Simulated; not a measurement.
# Ionisation of Au⁺: one atom, several choices of exchange strength α

How much does the choice of exchange strength α matter for taking an electron from Au⁺? Both Au⁺ ([Xe] 4f14 5d10) and Au²⁺ ([Xe] 4f14 5d9) are run for each choice.

Program: a radial shooting solver on a logarithmic mesh, Libxc functionals. Level of theory: scalar-relativistic Kohn-Sham, spin-unpolarised, spherical densities, point nucleus. These are calculated values, not measurements, unless marked.

## (1) The atom as given

| Property | Result |
| --- | --- |
| element | gold (Z = 79) |
| charge | +1 |
| electrons | 78 |
| configuration | [Xe] 4f14 5d10 |
| ion | Au²⁺, [Xe] 4f14 5d9 |
| choices | α = 0.64; α = 0.667; α = 0.7; α = 0.747; α = 0.766; α = 0.77 |

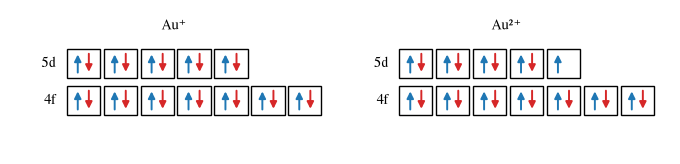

The shells outside the core, filled by Hund's rule for the drawing.

## (2) α = 0.64: Au⁺

Input:

```text
Z 79
configuration [Xe] 4f14 5d10
relativity scalar-relativistic
functional xalpha 0.64
spin unpolarised
nucleus point
c 137.035999084
```

## (3) α = 0.64: Au²⁺

Input:

```text
Z 79
configuration [Xe] 4f14 5d9
relativity scalar-relativistic
functional xalpha 0.64
spin unpolarised
nucleus point
c 137.035999084
```

## (4) α = 0.667: Au⁺

Input:

```text
Z 79
configuration [Xe] 4f14 5d10
relativity scalar-relativistic
functional xalpha 0.667
spin unpolarised
nucleus point
c 137.035999084
```

## (5) α = 0.667: Au²⁺

Input:

```text
Z 79
configuration [Xe] 4f14 5d9
relativity scalar-relativistic
functional xalpha 0.667
spin unpolarised
nucleus point
c 137.035999084
```

## (6) α = 0.7: Au⁺

Input:

```text
Z 79
configuration [Xe] 4f14 5d10
relativity scalar-relativistic
functional xalpha 0.7
spin unpolarised
nucleus point
c 137.035999084
```

## (7) α = 0.7: Au²⁺

Input:

```text
Z 79
configuration [Xe] 4f14 5d9
relativity scalar-relativistic
functional xalpha 0.7
spin unpolarised
nucleus point
c 137.035999084
```

## (8) α = 0.747: Au⁺

Input:

```text
Z 79
configuration [Xe] 4f14 5d10
relativity scalar-relativistic
functional xalpha 0.747
spin unpolarised
nucleus point
c 137.035999084
```

## (9) α = 0.747: Au²⁺

Input:

```text
Z 79
configuration [Xe] 4f14 5d9
relativity scalar-relativistic
functional xalpha 0.747
spin unpolarised
nucleus point
c 137.035999084
```

## (10) α = 0.766: Au⁺

Input:

```text
Z 79
configuration [Xe] 4f14 5d10
relativity scalar-relativistic
functional xalpha 0.766
spin unpolarised
nucleus point
c 137.035999084
```

## (11) α = 0.766: Au²⁺

Input:

```text
Z 79
configuration [Xe] 4f14 5d9
relativity scalar-relativistic
functional xalpha 0.766
spin unpolarised
nucleus point
c 137.035999084
```

## (12) α = 0.77: Au⁺

Input:

```text
Z 79
configuration [Xe] 4f14 5d10
relativity scalar-relativistic
functional xalpha 0.77
spin unpolarised
nucleus point
c 137.035999084
```

## (13) α = 0.77: Au²⁺

Input:

```text
Z 79
configuration [Xe] 4f14 5d9
relativity scalar-relativistic
functional xalpha 0.77
spin unpolarised
nucleus point
c 137.035999084
```

Before running it: what results should come out? Wanted: for each run, exchange strength α; E(Au⁺); Δ-SCF; −ε(HOMO); <r> HOMO; error.

**Answer**, as computed:

| exchange strength α | E(Au⁺) (hartree) | Δ-SCF (eV) | −ε(HOMO) (eV) | <r> HOMO (bohr) | error (eV) |
| --- | --- | --- | --- | --- | --- |
| α = 0.64 | -18978.9805 | 19.616 | 13.849 | 1.598 | -0.59 |
| α = 0.667 | -18992.9562 | 20.053 | 14.238 | 1.588 | -0.15 |
| α = 0.7 | -19010.0526 | 20.595 | 14.722 | 1.577 | +0.39 |
| α = 0.747 | -19034.4304 | 21.381 | 15.428 | 1.561 | +1.18 |
| α = 0.766 | -19044.2947 | 21.704 | 15.718 | 1.555 | +1.50 |
| α = 0.77 | -19046.3721 | 21.773 | 15.780 | 1.553 | +1.57 |

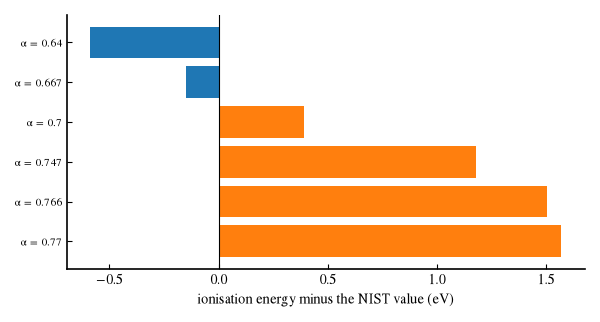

Each choice against the tabulated value.

The NIST Atomic Spectra Database lists 20.20 eV (measured). Nearest is α = 0.667 (-0.15 eV off), farthest α = 0.77 (+1.57 eV). The ionisation energies span 2.16 eV, the total energies of Au⁺ 1834 eV: most of the change in the total cancels in the difference. α = 2/3 is LDA exchange; there is no correlation term. The tabulated value is met near α = 0.68. Spin polarisation and multiplet splitting are left out, so open shells lie too high by an amount that depends on their filling. Spin-orbit splitting is averaged out at the scalar-relativistic level.

**Sources of the measured values.**

NIST Atomic Spectra Database reports: ionisation energy of Au⁺ 20.203 ± 0.025 eV.

Cost: 12 timed runs behind this needed 0.19 to 0.2 s of wall time each (median 0.2 s), on one thread (processor not recorded).
